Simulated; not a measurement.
# A sum rule for BaO

BaO in the cubic space group Fm3̄m, with a = 5.523 Å. The response was computed with LDA, from independent transitions between the bands, on a mesh of 10 × 10 × 10 k-points with the bands interpolated in between, with Gaussian lines of 0.17 eV full width.

All transitions between bands add to the electrons' share of the dielectric constant, ε∞, each weighted by the inverse of its energy.

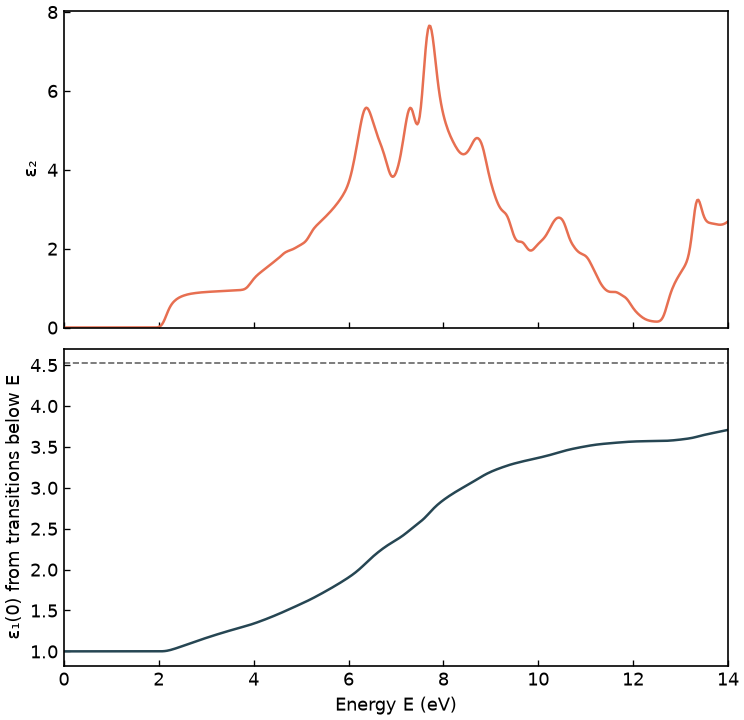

The lower curve adds up the transitions by ε₁(0) = 1 + (2/π) ∫ ε₂(E)/E dE, from zero to the energy on the axis. The dashed line marks where the run's own curve of ε₁ starts, 4.52. Half of what exceeds 1 is reached at 7.8 eV; transitions above 10 eV add 1.16. The integral ends at 3.71; the missing 0.81 belongs to transitions beyond the plot. Weighted with E instead of 1/E, the same integral counts electrons: up to 14 eV it comes to 4.7 electrons for each BaO.

Without local fields ε∞ as a rule comes out larger than with them. Excitons are missing, so measured absorption is stronger near its onset. LDA as a rule gives too small a gap, and with it too large a dielectric constant.

Cost of the run (SCF, optical response and bands, LDA, BaO, 2 atoms, k-mesh 7×7×7, cutoff 420 eV, dense mesh 10×10×10): 11 s of wall time on 4 threads of Arm Neoverse N1, shared host.
